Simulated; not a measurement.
# WC (singlet): PBE, r2SCAN, PBE0, B3LYP, wB97M-V, B2PLYP, RPA-PBE over vertical spin and charge gaps, def2-TZVPP

How well do these functionals follow the top wave-function level for WC (singlet) over vertical spin and charge gaps?

Method: def2-TZVPP, all electrons in the functionals, frozen cores in the correlation of double hybrids and RPA; program: unnamed code, Gaussian basis.

The runs, in order: PBE, r2SCAN, PBE0, B3LYP, wB97M-V, B2PLYP, RPA-PBE, at charge 0, singlet; charge 0, triplet; charge 1, doublet.

8 further runs of the same task are left out: 4 for a known fault of the program, 4 set aside as unsound or not needed.

## Step 1: What is computed

The geometry is a PBE0/def2-TZVP stationary point (not a proven minimum). No spin-orbit coupling is included. Elements past krypton take def2 core potentials.

2 atoms, charge 0, spin multiplicity 1.

Atoms are counted from 1 here; the program's logs count them from 0.

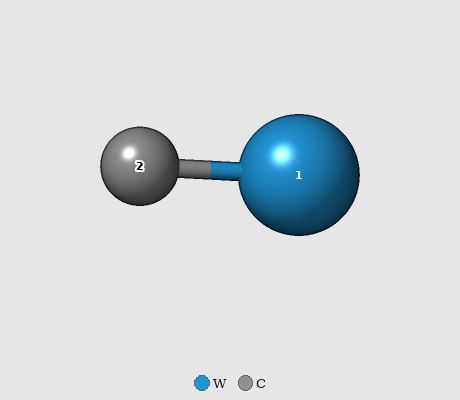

The geometry (tungsten blue, carbon grey); atoms are numbered from 1 in the order of the file.

Geometry (Å):

```
W     0.0000    0.0000    0.0000
C     0.0000    0.0000    1.7087
```

No dispersion term is added; wB97M-V holds VV10 nonlocal correlation. B3LYP takes the VWN-RPA correlation.

The geometry shown and the zero of energy belong to the point charge 0, singlet. The yardstick, UCCSD(T), and other wave-function levels (R restricted, U unrestricted, valence and pair active spaces) come from earlier runs.

## Step 2: PBE, charge 0, singlet

in.yaml

```yaml
crystal:
  periodic: [false, false, false]
  atoms:
    - {symbol: W, position_ang: [0.000000, 0.000000, 0.000000]}
    - {symbol: C, position_ang: [0.000000, 0.000000, 1.708732]}
basis:
  gaussian: {orbitals: def2-TZVPP}
magnetization: {spin_polarized: true, initial_magnetization: 0}
hamiltonian: {xc: {name: PBE}}
output: {orbitals: {seedname: orbitals}}
```

Started as:

```bash
> dft run in.yaml --threads 1 --pin off --events-out ev --progress --plain --max-ram 4096MiB --backend cpu
```

The log of the run:

```text
Functional definition: PBE
  name "PBE"
  cite "Perdew, Burke & Ernzerhof, Phys. Rev. Lett. 77, 3865 (1996) doi:10.1103/PhysRevLett.77.3865"
  parent pbe
  parameter kappa = 0.804
  parameter beta = 0.06672455060314922
  exchange = pbe_x(kappa = kappa, mu = beta*pi^2/3)
  correlation = pbe_c(beta = beta)
515 factors; their error is unknown
mean field evaluation 1: about -2830.7597 eV, gradient 7.6e1 eV
mean field evaluation 2: about -2652.4936 eV, gradient 1.5e2 eV
mean field evaluation 4: about -2850.7539 eV, gradient 2.8e1 eV
mean field evaluation 8: about -2851.1348 eV, gradient 2.7e1 eV
mean field evaluation 16: about -2855.7179 eV, gradient 1.2e-2 eV
mean field evaluation 32: about -2856.3011 eV, gradient 1.6e-5 eV
mean field evaluation 64: about -2856.0324 eV, gradient 1.3e0 eV
mean field evaluation 96: about -2856.3011 eV, gradient 1.3e-6 eV
mean field evaluation 128: about -2856.0645 eV, gradient 1.3e-5 eV
mean field evaluation 160: about -2854.7945 eV, gradient 6.7e-1 eV
mean field evaluation 192: about -2855.3066 eV, gradient 1.2e1 eV
mean field evaluation 224: about -2854.3226 eV, gradient 1.3e0 eV
mean field -2856.30107199 eV, -104.9671283251 hartree, gradient 6.5e-6 eV, S^2 0.935051; 12 other end points of the search recorded, 0 dependent functions left out
reference -2856.30110217 eV, -104.9671294344 hartree; 10, 10 occupied and 77, 77 virtual orbitals, 515 factors
Total energy: -2856.30110217 eV, -104.9671294344 hartree
```

Wall time 24 s (1 thread of AMD EPYC 7R13, shared host).

From the report: ⟨S²⟩ of the determinant 0.935 (pure singlet: 0.00). The determinant is far from a pure spin state, so its energy mixes those of several spin states (harmless only where they are near-degenerate, as at dissociation).

## Step 3: PBE, charge 0, triplet

in.yaml: that of step 2 with these lines changed.

```diff
@@ -7,3 +7,3 @@
   gaussian: {orbitals: def2-TZVPP}
-magnetization: {spin_polarized: true, initial_magnetization: 0}
+magnetization: {spin_polarized: true, initial_magnetization: 2}
 hamiltonian: {xc: {name: PBE}}
```

Launched as before.

The log of the run (excerpt; [...] marks lines left out):

```text
Functional definition: PBE
  name "PBE"
  cite "Perdew, Burke & Ernzerhof, Phys. Rev. Lett. 77, 3865 (1996) doi:10.1103/PhysRevLett.77.3865"
  parent pbe
[...]
515 factors; their error is unknown
[...]
mean field -2856.45492676 eV, -104.9727823837 hartree, gradient 4.2e-6 eV, S^2 2.031072; 3 other end points of the search recorded, 0 dependent functions left out
reference -2856.45496064 eV, -104.9727836289 hartree; 11, 9 occupied and 76, 78 virtual orbitals, 515 factors
Total energy: -2856.45496064 eV, -104.9727836289 hartree
```

Wall time 16 s (1 thread of AMD EPYC 7R13, shared host).

From the report: ⟨S²⟩ of the determinant 2.031 (pure triplet: 2.00).

From charge 0, singlet: -3.5 kcal/mol.

## Step 4: PBE, charge 1, doublet

in.yaml: that of step 3 with these lines changed.

```diff
@@ -7,3 +7,4 @@
   gaussian: {orbitals: def2-TZVPP}
-magnetization: {spin_polarized: true, initial_magnetization: 2}
+total_charge: 1
+magnetization: {spin_polarized: true, initial_magnetization: 1}
 hamiltonian: {xc: {name: PBE}}
```

Same command.

The log of the run (excerpt; [...] marks lines left out):

```text
Functional definition: PBE
  name "PBE"
  cite "Perdew, Burke & Ernzerhof, Phys. Rev. Lett. 77, 3865 (1996) doi:10.1103/PhysRevLett.77.3865"
  parent pbe
[...]
515 factors; their error is unknown
[...]
mean field -2848.22202319 eV, -104.6702287580 hartree, gradient 9.9e-6 eV, S^2 1.393226; 13 other end points of the search recorded, 0 dependent functions left out
reference -2848.22205931 eV, -104.6702300855 hartree; 10, 9 occupied and 77, 78 virtual orbitals, 515 factors
Total energy: -2848.22205931 eV, -104.6702300855 hartree
```

Wall time 16 s (1 thread of AMD EPYC 7R13, shared host).

From the report: ⟨S²⟩ of the determinant 1.393 (pure doublet: 0.75). The determinant is far from a pure spin state, so its energy mixes those of several spin states (harmless only where they are near-degenerate, as at dissociation).

From charge 0, singlet: +186.3 kcal/mol.

## Step 5: r2SCAN, charge 0, singlet

in.yaml

```yaml
crystal:
  periodic: [false, false, false]
  atoms:
    - {symbol: W, position_ang: [0.000000, 0.000000, 0.000000]}
    - {symbol: C, position_ang: [0.000000, 0.000000, 1.708732]}
basis:
  gaussian: {orbitals: def2-TZVPP}
magnetization: {spin_polarized: true, initial_magnetization: 0}
hamiltonian: {xc: {name: r2SCAN}}
output: {forces: true}
```

Same command.

The log of the run (excerpt; [...] marks lines left out):

```text
Functional definition: r2SCAN
  name "r2SCAN"
  cite "Furness, Kaplan, Ning, Perdew & Sun, J. Phys. Chem. Lett. 11, 8208 (2020) doi:10.1021/acs.jpclett.0c02405"
  cite "Furness, Kaplan, Ning, Perdew & Sun, J. Phys. Chem. Lett. 11, 9248 (2020) doi:10.1021/acs.jpclett.0c03077"
  parent r2scan
[...]
515 factors; their error is unknown
[...]
mean field -2856.67555604 eV, -104.9808903602 hartree, gradient 1.9e-5 eV, S^2 0.992494; 10 other end points of the search recorded, 0 dependent functions left out
[...]
reference -2856.67557048 eV, -104.9808908910 hartree; 10, 10 occupied and 77, 77 virtual orbitals, 515 factors
Total energy: -2856.67557048 eV, -104.9808908910 hartree
Atom 0 at     0.000000     0.000000     0.000000 Å, force     0.000000    -0.000000    -0.304608 eV/Å
Atom 1 at     0.000000     0.000000     1.708732 Å, force    -0.000000     0.000000     0.304608 eV/Å
Dipole moment:     0.000000    -0.000000    -0.819205 e Å
```

Wall time 38 s (1 thread of AMD EPYC 7R13, shared host); peak memory 0.25 GiB.

From the report: ⟨S²⟩ of the determinant 0.992 (pure singlet: 0.00). The determinant is far from a pure spin state, so its energy mixes those of several spin states (harmless only where they are near-degenerate, as at dissociation).

## Step 6: r2SCAN, charge 0, triplet

in.yaml: that of step 5 with these lines changed.

```diff
@@ -7,4 +7,3 @@
   gaussian: {orbitals: def2-TZVPP}
-magnetization: {spin_polarized: true, initial_magnetization: 0}
+magnetization: {spin_polarized: true, initial_magnetization: 2}
 hamiltonian: {xc: {name: r2SCAN}}
-output: {forces: true}
```

The command is unchanged.

The log of the run (excerpt; [...] marks lines left out):

```text
Functional definition: r2SCAN
  name "r2SCAN"
  cite "Furness, Kaplan, Ning, Perdew & Sun, J. Phys. Chem. Lett. 11, 8208 (2020) doi:10.1021/acs.jpclett.0c02405"
  cite "Furness, Kaplan, Ning, Perdew & Sun, J. Phys. Chem. Lett. 11, 9248 (2020) doi:10.1021/acs.jpclett.0c03077"
  parent r2scan
[...]
515 factors; their error is unknown
[...]
mean field -2856.93544608 eV, -104.9904411432 hartree, gradient 1.5e-6 eV, S^2 2.070442; 9 other end points of the search recorded, 0 dependent functions left out
reference -2856.93545994 eV, -104.9904416523 hartree; 11, 9 occupied and 76, 78 virtual orbitals, 515 factors
Total energy: -2856.93545994 eV, -104.9904416523 hartree
```

It took 25 s on 1 thread of AMD EPYC 7R13, shared host; peak memory 0.25 GiB.

From the report: ⟨S²⟩ of the determinant 2.070 (pure triplet: 2.00).

From charge 0, singlet: -6.0 kcal/mol.

## Step 7: r2SCAN, charge 1, doublet

in.yaml: that of step 6 with these lines changed.

```diff
@@ -7,3 +7,4 @@
   gaussian: {orbitals: def2-TZVPP}
-magnetization: {spin_polarized: true, initial_magnetization: 2}
+total_charge: 1
+magnetization: {spin_polarized: true, initial_magnetization: 1}
 hamiltonian: {xc: {name: r2SCAN}}
```

Launched as before.

The log of the run (excerpt; [...] marks lines left out):

```text
Functional definition: r2SCAN
  name "r2SCAN"
  cite "Furness, Kaplan, Ning, Perdew & Sun, J. Phys. Chem. Lett. 11, 8208 (2020) doi:10.1021/acs.jpclett.0c02405"
  cite "Furness, Kaplan, Ning, Perdew & Sun, J. Phys. Chem. Lett. 11, 9248 (2020) doi:10.1021/acs.jpclett.0c03077"
  parent r2scan
[...]
515 factors; their error is unknown
[...]
mean field -2848.82367576 eV, -104.6923390821 hartree, gradient 7.4e-6 eV, S^2 1.625290; 15 other end points of the search recorded, 0 dependent functions left out
reference -2848.82368974 eV, -104.6923395958 hartree; 10, 9 occupied and 77, 78 virtual orbitals, 515 factors
Total energy: -2848.82368974 eV, -104.6923395958 hartree
```

Run time: 45 s. Hardware: 1 thread of AMD EPYC 7R13, shared host; peak memory 0.26 GiB.

From the report: ⟨S²⟩ of the determinant 1.625 (pure doublet: 0.75). The determinant is far from a pure spin state, so its energy mixes those of several spin states (harmless only where they are near-degenerate, as at dissociation).

From charge 0, singlet: +181.1 kcal/mol.

## Step 8: PBE0, charge 0, singlet

in.yaml

```yaml
crystal:
  periodic: [false, false, false]
  atoms:
    - {symbol: W, position_ang: [0.000000, 0.000000, 0.000000]}
    - {symbol: C, position_ang: [0.000000, 0.000000, 1.708732]}
basis:
  gaussian: {orbitals: def2-TZVPP}
magnetization: {spin_polarized: true, initial_magnetization: 0}
hamiltonian: {xc: {name: PBE0}}
output: {forces: true, orbitals: {seedname: orbitals}}
```

Launched as before.

The log of the run (excerpt; [...] marks lines left out):

```text
Functional definition: PBE0
  name "PBE0"
  cite "Adamo & Barone, J. Chem. Phys. 110, 6158 (1999) doi:10.1063/1.478522"
  cite "Perdew, Burke & Ernzerhof, Phys. Rev. Lett. 77, 3865 (1996) doi:10.1103/PhysRevLett.77.3865"
  parent pbe
[...]
580 factors; their error is unknown
[...]
mean field -2854.62521088 eV, -104.9055415652 hartree, gradient 2.1e-5 eV, S^2 0.950427; 11 other end points of the search recorded, 0 dependent functions left out
[...]
reference -2854.62523369 eV, -104.9055424037 hartree; 10, 10 occupied and 77, 77 virtual orbitals, 580 factors
Total energy: -2854.62523369 eV, -104.9055424037 hartree
Atom 0 at     0.000000     0.000000     0.000000 Å, force    -0.000000    -0.000000     0.245175 eV/Å
Atom 1 at     0.000000     0.000000     1.708732 Å, force     0.000000     0.000000    -0.245175 eV/Å
Dipole moment:     0.000000    -0.000000    -0.837269 e Å
```

It took 19 s on 1 thread of AMD EPYC 7R13, shared host.

From the report: ⟨S²⟩ of the determinant 0.950 (pure singlet: 0.00). The determinant is far from a pure spin state, so its energy mixes those of several spin states (harmless only where they are near-degenerate, as at dissociation).

## Step 9: PBE0, charge 0, triplet

in.yaml

```yaml
crystal:
  periodic: [false, false, false]
  atoms:
    - {symbol: W, position_ang: [0.000000, 0.000000, 0.000000]}
    - {symbol: C, position_ang: [0.000000, 0.000000, 1.708732]}
basis:
  gaussian: {orbitals: def2-TZVPP}
magnetization: {spin_polarized: true, initial_magnetization: 2}
hamiltonian: {xc: {name: PBE0}}
output: {orbitals: {seedname: orbitals}}
```

Launched as before.

The log of the run:

```text
Functional definition: PBE0
  name "PBE0"
  cite "Adamo & Barone, J. Chem. Phys. 110, 6158 (1999) doi:10.1063/1.478522"
  cite "Perdew, Burke & Ernzerhof, Phys. Rev. Lett. 77, 3865 (1996) doi:10.1103/PhysRevLett.77.3865"
  parent pbe
  parameter a = 0.25
  parameter kappa = 0.804
  parameter beta = 0.06672455060314922
  exchange = (1 - a)*pbe_x(kappa = kappa, mu = beta*pi^2/3) + a*exact_x
  correlation = pbe_c(beta = beta)
580 factors; their error is unknown
mean field evaluation 1: about -2838.6375 eV, gradient 6.1e1 eV
mean field evaluation 2: about -2711.6196 eV, gradient 1.4e2 eV
mean field evaluation 4: about -2854.3587 eV, gradient 1.0e1 eV
mean field evaluation 8: about -2854.8613 eV, gradient 2.2e-1 eV
mean field evaluation 16: about -2854.8761 eV, gradient 1.5e-3 eV
mean field evaluation 32: about -2854.7677 eV, gradient 3.4e0 eV
mean field -2854.87608963 eV, -104.9147611894 hartree, gradient 2.2e-5 eV, S^2 2.057595; 3 other end points of the search recorded, 0 dependent functions left out
reference -2854.87611539 eV, -104.9147621362 hartree; 11, 9 occupied and 76, 78 virtual orbitals, 580 factors
Total energy: -2854.87611539 eV, -104.9147621362 hartree
```

It took 4 s on 1 thread of AMD EPYC 7R13, shared host.

From the report: ⟨S²⟩ of the determinant 2.058 (pure triplet: 2.00).

From charge 0, singlet: -5.8 kcal/mol.

## Step 10: PBE0, charge 1, doublet

in.yaml: that of step 9 with these lines changed.

```diff
@@ -7,3 +7,4 @@
   gaussian: {orbitals: def2-TZVPP}
-magnetization: {spin_polarized: true, initial_magnetization: 2}
+total_charge: 1
+magnetization: {spin_polarized: true, initial_magnetization: 1}
 hamiltonian: {xc: {name: PBE0}}
```

Launched as before.

The log of the run (excerpt; [...] marks lines left out):

```text
Functional definition: PBE0
  name "PBE0"
  cite "Adamo & Barone, J. Chem. Phys. 110, 6158 (1999) doi:10.1063/1.478522"
  cite "Perdew, Burke & Ernzerhof, Phys. Rev. Lett. 77, 3865 (1996) doi:10.1103/PhysRevLett.77.3865"
  parent pbe
[...]
580 factors; their error is unknown
[...]
mean field -2846.81692938 eV, -104.6185925129 hartree, gradient 2.3e-5 eV, S^2 1.522711; 10 other end points of the search recorded, 0 dependent functions left out
reference -2846.81695711 eV, -104.6185935319 hartree; 10, 9 occupied and 77, 78 virtual orbitals, 580 factors
Total energy: -2846.81695711 eV, -104.6185935319 hartree
```

Wall time 14 s (1 thread of AMD EPYC 7R13, shared host).

From the report: ⟨S²⟩ of the determinant 1.523 (pure doublet: 0.75). The determinant is far from a pure spin state, so its energy mixes those of several spin states (harmless only where they are near-degenerate, as at dissociation).

From charge 0, singlet: +180.1 kcal/mol.

## Step 11: B3LYP, charge 0, singlet

in.yaml

```yaml
crystal:
  periodic: [false, false, false]
  atoms:
    - {symbol: W, position_ang: [0.000000, 0.000000, 0.000000]}
    - {symbol: C, position_ang: [0.000000, 0.000000, 1.708732]}
basis:
  gaussian: {orbitals: def2-TZVPP}
magnetization: {spin_polarized: true, initial_magnetization: 0}
hamiltonian: {xc: {name: B3LYP}}
```

Launched as before.

The log of the run (excerpt; [...] marks lines left out):

```text
Functional definition: B3LYP
  name "B3LYP"
  cite "Stephens, Devlin, Chabalowski & Frisch, J. Phys. Chem. 98, 11623 (1994) doi:10.1021/j100096a001"
  cite "Becke, Phys. Rev. A 38, 3098 (1988) doi:10.1103/PhysRevA.38.3098"
  cite "Lee, Yang & Parr, Phys. Rev. B 37, 785 (1988) doi:10.1103/PhysRevB.37.785"
  cite "Vosko, Wilk & Nusair, Can. J. Phys. 58, 1200 (1980) doi:10.1139/p80-159"
[...]
560 factors; their error is unknown
[...]
mean field -2857.06019072 eV, -104.9950254240 hartree, gradient 2.6e-5 eV, S^2 0.919628; 16 other end points of the search recorded, 0 dependent functions left out
reference -2857.06036666 eV, -104.9950318896 hartree; 10, 10 occupied and 77, 77 virtual orbitals, 560 factors
Total energy: -2857.06036666 eV, -104.9950318896 hartree
```

It took 24 s on 1 thread of AMD EPYC 7R13, shared host.

From the report: ⟨S²⟩ of the determinant 0.920 (pure singlet: 0.00). The determinant is far from a pure spin state, so its energy mixes those of several spin states (harmless only where they are near-degenerate, as at dissociation).

## Step 12: B3LYP, charge 0, triplet

in.yaml: that of step 11 with these lines changed.

```diff
@@ -7,3 +7,3 @@
   gaussian: {orbitals: def2-TZVPP}
-magnetization: {spin_polarized: true, initial_magnetization: 0}
+magnetization: {spin_polarized: true, initial_magnetization: 2}
 hamiltonian: {xc: {name: B3LYP}}
```

The command is unchanged.

The log of the run (excerpt; [...] marks lines left out):

```text
Functional definition: B3LYP
  name "B3LYP"
  cite "Stephens, Devlin, Chabalowski & Frisch, J. Phys. Chem. 98, 11623 (1994) doi:10.1021/j100096a001"
  cite "Becke, Phys. Rev. A 38, 3098 (1988) doi:10.1103/PhysRevA.38.3098"
  cite "Lee, Yang & Parr, Phys. Rev. B 37, 785 (1988) doi:10.1103/PhysRevB.37.785"
  cite "Vosko, Wilk & Nusair, Can. J. Phys. 58, 1200 (1980) doi:10.1139/p80-159"
[...]
560 factors; their error is unknown
[...]
mean field -2857.22758749 eV, -105.0011771419 hartree, gradient 1.8e-5 eV, S^2 2.028504; 5 other end points of the search recorded, 0 dependent functions left out
reference -2857.22776328 eV, -105.0011836022 hartree; 11, 9 occupied and 76, 78 virtual orbitals, 560 factors
Total energy: -2857.22776328 eV, -105.0011836022 hartree
```

Run time: 3.8 s. Hardware: 1 thread of AMD EPYC 7R13, shared host.

From the report: ⟨S²⟩ of the determinant 2.029 (pure triplet: 2.00).

From charge 0, singlet: -3.9 kcal/mol.

## Step 13: B3LYP, charge 1, doublet

in.yaml: that of step 12 with these lines changed.

```diff
@@ -7,3 +7,4 @@
   gaussian: {orbitals: def2-TZVPP}
-magnetization: {spin_polarized: true, initial_magnetization: 2}
+total_charge: 1
+magnetization: {spin_polarized: true, initial_magnetization: 1}
 hamiltonian: {xc: {name: B3LYP}}
```

Same command.

The log of the run (excerpt; [...] marks lines left out):

```text
Functional definition: B3LYP
  name "B3LYP"
  cite "Stephens, Devlin, Chabalowski & Frisch, J. Phys. Chem. 98, 11623 (1994) doi:10.1021/j100096a001"
  cite "Becke, Phys. Rev. A 38, 3098 (1988) doi:10.1103/PhysRevA.38.3098"
  cite "Lee, Yang & Parr, Phys. Rev. B 37, 785 (1988) doi:10.1103/PhysRevB.37.785"
  cite "Vosko, Wilk & Nusair, Can. J. Phys. 58, 1200 (1980) doi:10.1139/p80-159"
[...]
560 factors; their error is unknown
[...]
mean field -2849.04676883 eV, -104.7005376011 hartree, gradient 2.3e-5 eV, S^2 1.420230; 12 other end points of the search recorded, 0 dependent functions left out
reference -2849.04695177 eV, -104.7005443243 hartree; 10, 9 occupied and 77, 78 virtual orbitals, 560 factors
Total energy: -2849.04695177 eV, -104.7005443243 hartree
```

It took 19 s on 1 thread of AMD EPYC 7R13, shared host.

From the report: ⟨S²⟩ of the determinant 1.420 (pure doublet: 0.75). The determinant is far from a pure spin state, so its energy mixes those of several spin states (harmless only where they are near-degenerate, as at dissociation).

From charge 0, singlet: +184.8 kcal/mol.

## Step 14: wB97M-V, charge 0, singlet

in.yaml

```yaml
crystal:
  periodic: [false, false, false]
  atoms:
    - {symbol: W, position_ang: [0.000000, 0.000000, 0.000000]}
    - {symbol: C, position_ang: [0.000000, 0.000000, 1.708732]}
basis:
  gaussian: {orbitals: def2-TZVPP}
magnetization: {spin_polarized: true, initial_magnetization: 0}
hamiltonian: {xc: {name: wB97M-V}}
output: {forces: true, orbitals: {seedname: orbitals}}
```

Launched as before.

The log of the run (excerpt; [...] marks lines left out):

```text
Functional definition: wB97M-V
  name "wB97M-V"
  cite "Mardirossian & Head-Gordon, J. Chem. Phys. 144, 214110 (2016) doi:10.1063/1.4952647"
  cite "Becke, J. Chem. Phys. 107, 8554 (1997) doi:10.1063/1.475007"
  cite "Vydrov & Van Voorhis, J. Chem. Phys. 133, 244103 (2010) doi:10.1063/1.3521275"
  # Of w^i u^j: cxij and so on, Table III.
[...]
  gx(w, u) = 1 - cx + cx01*u + cx10*w
  gss(w, u) = css00 + css04*u^4 + css10*w + css20*w^2 + css43*w^4*u^3
  gos(w, u) = cos00 + cos10*w + (cos20 + cos21*u)*w^2 + (cos60 + cos61*u)*w^6
[...]
      + integral(e_c_pw_mod_opposite_spin*gos(b97_w_opposite, b97_u_opposite)) + vv10(b, c)
520 factors; their error is unknown
114 factors; integrals over basis functions are off by at most 3.1e-5 eV
[...]
mean field -2853.27293413 eV, -104.8558463115 hartree, gradient 6.1e-6 eV, S^2 0.845116; 9 other end points of the search recorded, 0 dependent functions left out
[...]
reference -2853.27296927 eV, -104.8558476028 hartree; 10, 10 occupied and 77, 77 virtual orbitals, 520 factors
Total energy: -2853.27296927 eV, -104.8558476028 hartree
Atom 0 at     0.000000     0.000000     0.000000 Å, force     0.000000    -0.000000     0.971033 eV/Å
Atom 1 at     0.000000     0.000000     1.708732 Å, force    -0.000000    -0.000000    -0.971033 eV/Å
Dipole moment:     0.000000    -0.000000    -0.843946 e Å
```

Run time: 40 s. Hardware: 1 thread of AMD EPYC 7R13, shared host; peak memory 0.34 GiB.

From the report: ⟨S²⟩ of the determinant 0.845 (pure singlet: 0.00). The determinant is far from a pure spin state, so its energy mixes those of several spin states (harmless only where they are near-degenerate, as at dissociation).

[end of part 1 of 2]
